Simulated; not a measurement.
Single-point calculation of Ni

Ni (Im-3m, 1 atom in the cell), computed with DFT PBE, scalar-relativistic, plane waves, PAW, PAW set soft_1, spin-polarised.

The structure derives from a Materials Project entry. Figures and captions count atoms from 1; the log counts them from 0 in places.

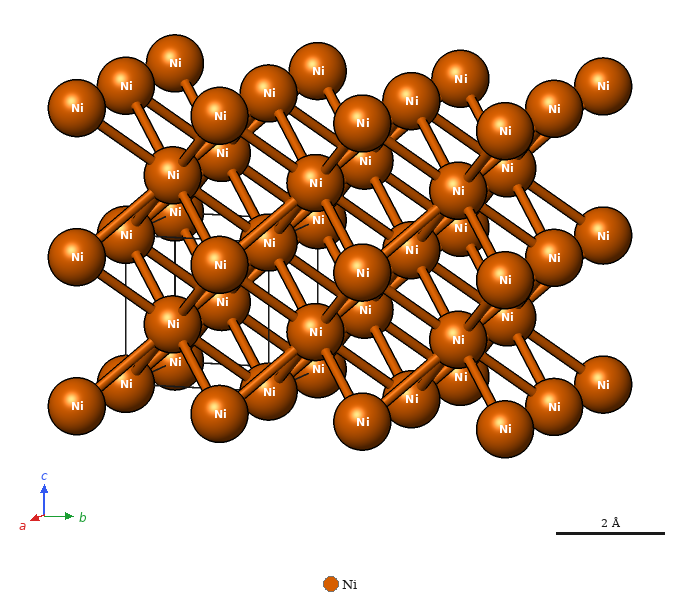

Fig. 1: The structure as given in the input (ball-and-stick view of the cell 2 times as large as that of the calculation, set on its symmetry axes, repeated 2 × 3 × 2, seen slightly off an axis). Near neighbours in the crystal (not all of them lie inside the picture): Ni has 8 Ni at 2.43 Å.

**Input**
```yaml
crystal:
  lattice:
    - [-1.4001489809, 1.4001489809, 1.4001489809]
    - [1.4001489809, -1.4001489809, 1.4001489809]
    - [1.4001489809, 1.4001489809, -1.4001489809]
  atoms:
    - { symbol: Ni, position: [0.0, 0.0, 0.0], spin: 0.64 }
basis:
  ecutwfc: 520.0
kpoints:
  mp_grid: { grid: [24, 24, 24] }
hamiltonian:
  xc: pbe
  pseudopotentials: { kind: paw, paw: { folder: soft_1 } }
scf:
  occupations: { method: gaussian, width: 0.15 }
output:
  forces: true
  stress: true
  eigenvalues: true
  populations: true
  write_density: true
  write_potential: true
  elf: true
  volumetric_format: npy
magnetization:
  spin_polarized: true
```

Launched with:
```bash
dft run input.yaml --threads 1 --pin off --max-ram 2048MiB --backend cpu --events-out ev --progress --plain --runs-dir out
```

**Log**
```
Engine: dft, aarch64-unknown-linux-gnu
Pseudopotentials: kind: paw
Pseudopotential: Ni, paw, valence charge 18, recommended cutoff 420 eV (normal), [file]
Functional definition: PBE
  parameter kappa = 0.804
  parameter beta = 0.06672455060314922
  exchange = pbe_x(kappa = kappa, mu = beta*pi^2/3)
  correlation = pbe_c(beta = beta)
Crystal: 1 atoms, lattice volume = 10.980 Å³
Basis set: ecut = 520 eV, 321 PW (Γ), exchange–correlation on 40×40×40 points (8 copies of the dense FFT grid, shifted against one another)
Bands: 14, of which v1, the nominal top of the filled ones, is band 9 counted from 1 (8 counted from 0)
Symmetry: 48 space group operations
Space group: Im-3m (ITA 229), of the structure as read, at distance tolerance 2.2e-5 Å
Magnetic group: BNS 229.140 (UNI 1642), of the structure as read, at distance tolerance 2.2e-5 Å
k-points: 413 of 13824
Non-local potential: Ni, projectors of the file, l = 0: 3, l = 1: 2, l = 2: 3, l = 3: 1
PAW form: soft (Blöchl's): semilocal exchange-correlation on the pseudo side does not see the compensation charge
PAW one-centre angular grid: Ni, 590 points (default); XC on 64 Gauss nodes
Initial density: superposition of atomic densities (chi_scale 0.1, normalization cell)
Starting moments: Σ|m| = 0.64 μB on 1 of 1 site
Initial wavefunctions: pseudopotential atomic-orbital guess
Functional: x = pbe(κ = 0.804, μ = 0.2195149727645171), c = pbe(β = 0.06672455060314922)
iter 1 solved again at ethr=2.95e-3 eV; its pass at ethr=3.10e-3 eV (dr2=5.31e-1 eV) is discarded
SCF iter   1: F=—  HF=-5838.906302 eV  |F-HF|=—  |Δ(HF+E_count)|=         —  Δρ=7.54e-2 (↑1.71e-2 ↓7.54e-2)  dr2=5.32e-1  dr2_m=8.97e-2  M=0.716 μB ∫|m|=0.752 μB  β_m=0.30  ethr=2.95e-3  ⟨swp⟩=1.0  Hψ=70680  notcnv=0
Mixer restart at iter 1: flushing history
preconditioner: auto → none  [metal: Δε(μ)=0.002 eV  Ē_g=16.053 eV  σ=0.150 eV  W_gap=0.01  n_scr=0 (ndim 8)  ℏωp=35.4 eV  f_vac=0.000  D(μ)=2.48/eV (n_scr^D=54)]
SCF iter   2: F=—  HF=-5838.859811 eV  |F-HF|=—  |Δ(HF+E_count)|=   4.65e-2  Δρ=4.03e-2 (↑4.03e-2 ↓1.27e-2)  dr2=1.37e-1  dr2_m=2.27e-2  M=0.664 μB ∫|m|=0.708 μB  β_m=0.27  ethr=2.95e-3  ⟨swp⟩=2.8  Hψ=19678  notcnv=0
SCF iter   3: F=—  HF=-5839.079514 eV  |F-HF|=—  |Δ(HF+E_count)|=   2.20e-1  Δρ=1.83e-2 (↑1.83e-2 ↓7.12e-3)  dr2=1.12e-2  dr2_m=1.27e-2  M=0.655 μB ∫|m|=0.702 μB  β_m=0.51  ethr=7.63e-4  ⟨swp⟩=2.6  Hψ=23719  notcnv=0  defer=453
SCF iter   4: F=—  HF=-5839.535251 eV  |F-HF|=—  |Δ(HF+E_count)|=   4.56e-1  Δρ=1.81e-2 (↑9.70e-3 ↓1.81e-2)  dr2=4.86e-2  dr2_m=2.76e-3  M=0.590 μB ∫|m|=0.651 μB  β_m=0.51  ethr=6.20e-5  ⟨swp⟩=2.1  Hψ=22860  notcnv=0  defer=457
SCF iter   5: F=—  HF=-5839.628568 eV  |F-HF|=—  |Δ(HF+E_count)|=   9.33e-2  Δρ=4.10e-3 (↑3.09e-3 ↓4.10e-3)  dr2=2.80e-3  dr2_m=7.96e-5  M=0.563 μB ∫|m|=0.628 μB  β_m=0.67  ethr=6.20e-5  ⟨swp⟩=2.4  Hψ=24051  notcnv=0  defer=473
SCF iter   6: F=—  HF=-5839.636292 eV  |F-HF|=—  |Δ(HF+E_count)|=   7.72e-3  Δρ=1.60e-3 (↑3.80e-4 ↓1.60e-3)  dr2=2.20e-4  dr2_m=5.91e-5  M=0.556 μB ∫|m|=0.623 μB  β_m=0.79  ethr=1.55e-5  ⟨swp⟩=2.8  Hψ=22285  notcnv=0  defer=473
SCF iter   7: F=—  HF=-5839.637071 eV  |F-HF|=—  |Δ(HF+E_count)|=   7.80e-4  Δρ=1.81e-4 (↑7.02e-5 ↓1.81e-4)  dr2=8.98e-7  dr2_m=1.56e-6  M=0.553 μB ∫|m|=0.619 μB  β_m=0.82  ethr=1.22e-6  ⟨swp⟩=2.2  Hψ=17173  notcnv=0  defer=487
SCF iter   8: F=—  HF=-5839.637072 eV  |F-HF|=—  |Δ(HF+E_count)|=   3.99e-7  Δρ=6.77e-5 (↑1.50e-5 ↓6.77e-5)  dr2=1.70e-7  dr2_m=1.69e-7  M=0.553 μB ∫|m|=0.619 μB  β_m=0.91  ethr=4.99e-9  ⟨swp⟩=2.1  Hψ=17683  notcnv=0  defer=487
SCF iter   9: F=—  HF=-5839.637072 eV  |F-HF|=—  |Δ(HF+E_count)|=  6.62e-10  Δρ=1.08e-5 (↑2.13e-6 ↓1.08e-5)  dr2=8.49e-9  dr2_m=2.92e-9  M=0.553 μB ∫|m|=0.619 μB  β_m=0.92  ethr=9.45e-10  ⟨swp⟩=2.2  Hψ=16533  notcnv=0  defer=487
SCF iter  10: F=-5839.637072 eV  HF=-5839.637072 eV  |F-HF|=2.32e-9  |Δ(HF+E_count)|=   3.28e-9  Δρ=4.08e-6 (↑2.87e-6 ↓4.08e-6)  dr2=3.04e-9  dr2_m=4.08e-11  M=0.553 μB ∫|m|=0.619 μB  ethr=4.72e-11  ⟨swp⟩=8.3  Hψ=68232  notcnv=0
SCF 1 converged in 10 iterations: F = -5839.637072 eV  dr2 = 3.04e-9
  greatest PAW one-centre occupation: 1.001 electrons in one spin orbital (limit 2), on the Ni atom at site 0 (counted from 0), in its partial waves of l = 1
```

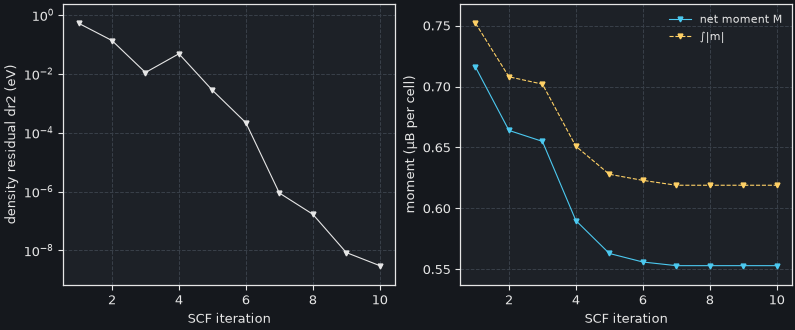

Fig. 2: Convergence of the self-consistent field: density residual dr2 and magnetic moment against the SCF iteration. The residual comes down, with one marked jump up, by a factor of about 4, at step 4. The net moment goes from 0.7 to 0.6 μB per cell.

```
SCF converged after 10 iterations
Magnetization: 0.5529 μB (9.2764 up, 8.7236 down)
Absolute magnetization: 0.6197 μB (∫|ρ↑−ρ↓|, with the PAW one-centre terms)
Spin contamination: 0.0056 ħ² per cell (⟨S²⟩ above its minimum at these occupations)
Per-site moments (μB) at R_I (Å): [(0.5835907502801797, 1.0003657838973916)]
Free energy (F): -5839.637072 eV
Harris-Foulkes:  -5839.637072 eV  (|F-HF|=2.32e-9)
Internal energy: -5839.618885 eV  (E = F + TS)
E sigma→0 (E₀):  -5839.627978 eV
Entropy (-TS):   -0.018187 eV (-18.187 meV/atom)
Fermi energy:    17.607553 eV
--- Per-component energies (eV) ---
  E_band       = -290.594601
  E_kinetic    = 339.038639
  E_local      = -2753.721851  (includes V_loc(G=0)·N_el)
  E_nonlocal   = -116.238000
  E_hartree    = 1493.164435
  E_xc         = -112.651378
  E_vxc        = -145.337017  (∫ρ·V_xc dr)
  E_paw        = -1657.607059  (= ΣΔE_a)
  E_vpaw       = -600.661356  (= ΣTr[D̂ρ^β])
  E_aug_tail   = 0.000428  (compensation charges beyond the density's cutoff)
  E_ewald      = -3031.604099
  E_smearing   = -0.018187  (= −TS)
  E_closure    = -0.000000  (closes the sum)
  Σ components = -5839.637072   (vs F -5839.637072, Δ=0.00e0)
--- Forces (eV/Å), atoms counted from 1 ---
  atom   1  Ni    -0.00000000     0.00000000     0.00000000
  max |Σ_I F_I| component: 1.52e-31 eV/Å
--- Stress (GPa, compression-positive) ---
        0.122898      -0.000000      -0.000000
        0.000000       0.122898       0.000000
       -0.000000       0.000000       0.122898
  P = ⅓ Tr σ = 0.1229 GPa (1.229 kbar)
--- Band table (eV; the first three rows and the last of 826) ---
  k-point 0 ↑: bands = ["-85.7752", "-46.0394", "-46.0394", "-46.0394", "8.6820", "15.3222", "15.3222", "15.3222", "16.7301", "16.7301", "43.7444", "43.7444", "43.7444", "48.3745"]
  k-point 1 ↑: bands = ["-85.7746", "-46.0431", "-46.0407", "-46.0393", "8.7537", "15.3059", "15.3215", "15.3549", "16.7131", "16.7314", "43.0985", "43.6097", "43.6296", "47.7046"]
  k-point 2 ↑: bands = ["-85.7728", "-46.0541", "-46.0445", "-46.0393", "8.9671", "15.2582", "15.3172", "15.4514", "16.6671", "16.7355", "41.5343", "43.1430", "43.3342", "46.5670"]
  k-point 412 ↓: bands = ["-84.9852", "-45.4964", "-45.4964", "-45.4964", "13.7730", "13.7730", "18.0953", "18.0953", "18.0953", "27.2631", "27.2631", "27.2631", "33.1846", "33.1846"]
--- Löwdin populations: 1 site ---
  site symbol       q [e]    m [muB]
     0     Ni     17.7734     0.5768
  spilling = 0.012591 (of n_electrons = 18.000000)
```

**File populations.tsv**
```
# site	symbol	l	j	q_up	q_dn
# orbitals = lowdin
# n_electrons = 18.000000
# spilling = 0.012591
0	Ni	0_3S	-	0.997485	0.997537
0	Ni	0_4S	-	0.458132	0.466829
0	Ni	1_3P	-	2.998038	2.997947
0	Ni	2_3D	-	4.721417	4.135981
```

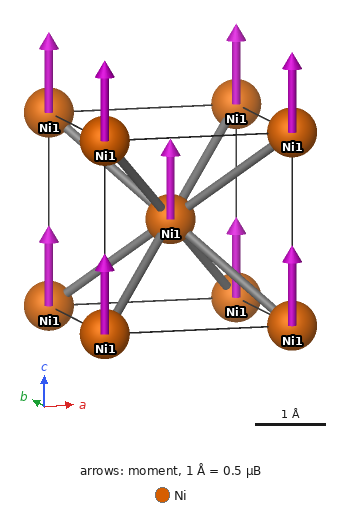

Fig. 3: Magnetic moments of the sites as pink arrows (ball-and-stick view of the cell 2 times as large as that of the calculation, set on its symmetry axes, seen slightly off an axis; atoms are numbered from 1 in the order of the input); small moments hardly show. The run is collinear, so the axis drawn is arbitrary. Site moments: Ni1 (0.58 μB). They are counted near the atoms and needn't add up to the moment of the cell.

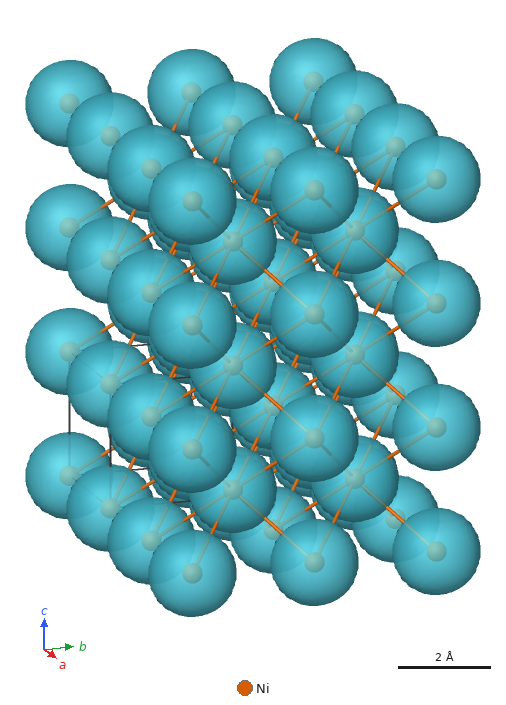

Fig. 4: Isosurface of the valence pseudo-density at 0.5 e/Å³ (cyan), seen slightly off an axis. Sticks mark near contacts. The outline is the cell set on symmetry axes. At this value the density breaks into separate islands; it holds about 85 % of the electrons treated as valence (semicore included). It is pinched off along the Ni–Ni (2.43 Å) contacts. On the grid the lowest density along these lines, outside the cores, is 0.34 e/Å³ (Ni–Ni, 2.43 Å). In a PAW calculation such maps are meaningful between the atoms, not at the nuclei.

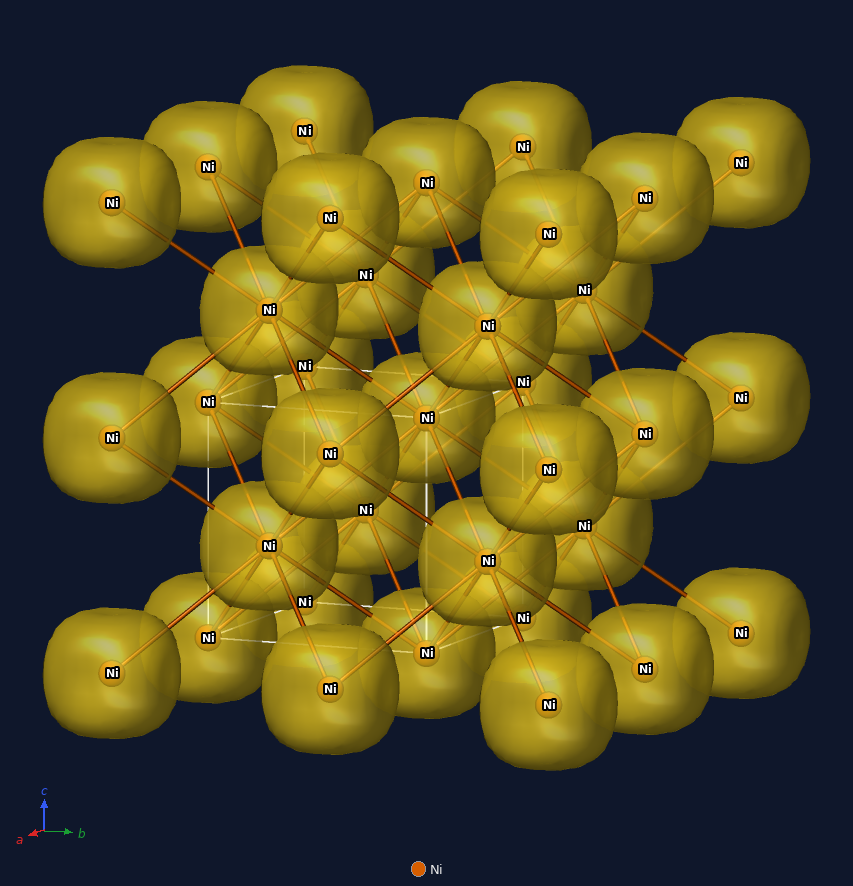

Fig. 5: Isosurfaces of the spin density (up minus down) at +0.03 (yellow) and −0.03 e/Å³ (cyan), seen slightly off an axis. Sticks mark near contacts. The outline is the cell set on symmetry axes. The cell of the calculation (1 atoms) carries 0.6 μB net. Only one sign reaches the isovalue.

**Results in brief**

```json
{"quantity": "outcome", "value": "converged"}
{"quantity": "space group (tolerance 0.01 Å)", "value": "Im-3m (229)"}
{"quantity": "electrons treated", "value": "18"}
{"quantity": "free energy", "value": "−5839.6371 eV"}
{"quantity": "Fermi energy", "value": "17.608 eV"}
{"quantity": "gap on the k-point mesh", "value": "none (metallic)"}
{"quantity": "net moment of the cell", "value": "0.55 μB"}
{"quantity": "integrated absolute moment", "value": "0.62 μB"}
{"quantity": "pressure", "value": "0.12 GPa"}
{"quantity": "largest force (length of the vector)", "value": "under 0.001 eV/Å"}
{"quantity": "hardware", "value": "1 thread of Arm Neoverse N1, 98 GiB of memory available, shared host"}
{"quantity": "wall time", "value": "29 s"}
{"quantity": "peak memory", "value": "0.4 GiB"}
```

**Notes**

The electronic state found may not be the lowest one.
